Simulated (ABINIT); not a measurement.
# Lattice vibrations of Ir along high-symmetry lines

Iridium (Ir), cubic, space group Fm3̄m (No. 225), with a = 3.808 Å. The plot shows phonons computed with LDA in ABINIT by linear response on a 4 × 4 × 4 mesh of wavevectors (a plane-wave cutoff of 816 eV and 12 × 12 × 12 k-points), at the computed lattice constants.

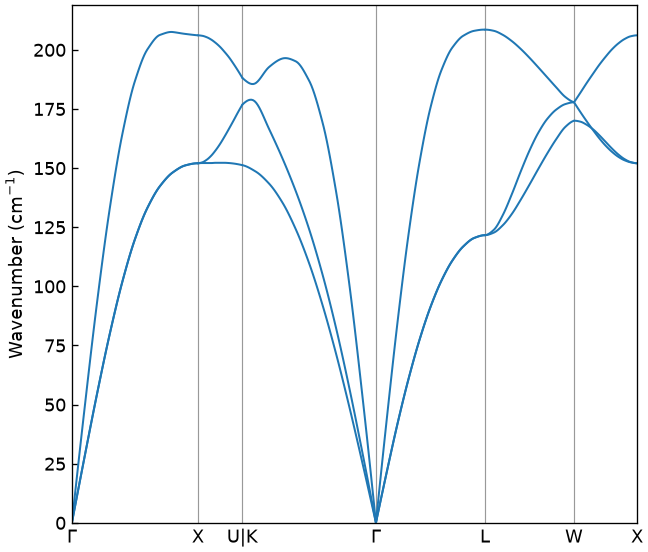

One atom in the primitive cell leaves just the three acoustic branches. The top of the dispersion is 208 cm⁻¹, reached at L. Along Γ–X, for example, the two lowest branches coincide: they are the transverse acoustic pair, which reaches 152 cm⁻¹ at X. The slopes of the acoustic branches next to Γ give speeds of sound towards X of 3.2 km/s for the two transverse waves and 5.5 km/s for the longitudinal one.

Wall times in the study that this comes from, which may hold more runs than are used here (ABINIT, LDA, Ir, 1 atom, k-mesh 12×12×12, cutoff 30 Ha), on shared hosts:

| run | q-mesh | hardware | wall time |
| --- | --- | --- | --- |
| single point | – | 4 MPI ranks of Arm Neoverse V2 | 8.1 s |
| phonons by linear response | 4×4×4 | 4 MPI ranks of Arm Neoverse V2 | 31 min |
| phonon dispersion | 4×4×4 | 1 thread of Arm Neoverse V2 | 0.58 s |

Each time is that of one step. Some steps read the files of earlier runs, which need not all be listed here.
